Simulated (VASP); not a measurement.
# Neighbours in BaNi₂As₂, shell by shell

BaNi₂As₂, tetragonal, space group I4/mmm (No. 139), a = 4.072 Å and c = 11.699 Å. Cell and atoms were relaxed with PBEsol in VASP.

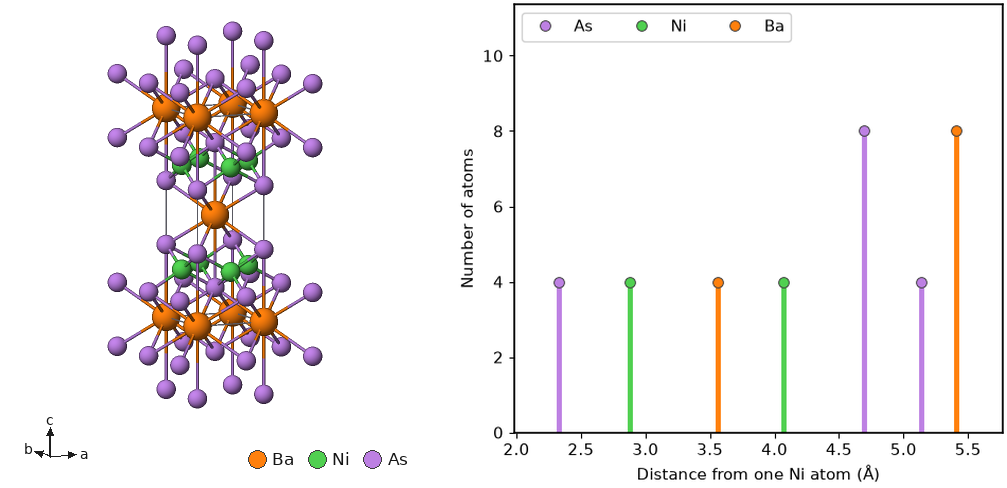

Counting outward from one Ni, the atoms come in shells: 4 As at 2.33 Å, 4 Ni at 2.88 Å, 4 Ba at 3.56 Å and 4 Ni at 4.07 Å. A pair distribution function has its peaks at these distances, each broadened by the atoms' motion. The nearest other Ni atoms lie 2.88 Å away, 1.24 times as far as the first shell.

| distance (Å) | element | atoms |
| --- | --- | --- |
| 2.331 | As | 4 |
| 2.879 | Ni | 4 |
| 3.564 | Ba | 4 |
| 4.072 | Ni | 4 |
| 4.692 | As | 8 |
| 5.136 | As | 4 |
| 5.411 | Ba | 8 |

The run (VASP, cell relaxation, PBEsol, spin-polarised, BaNi2As2, 5 atoms, k-mesh 10×10×10, cutoff 270 eV) took 2.9 min on 8 MPI ranks of Intel Xeon 6975P-C (Granite Rapids), shared host.
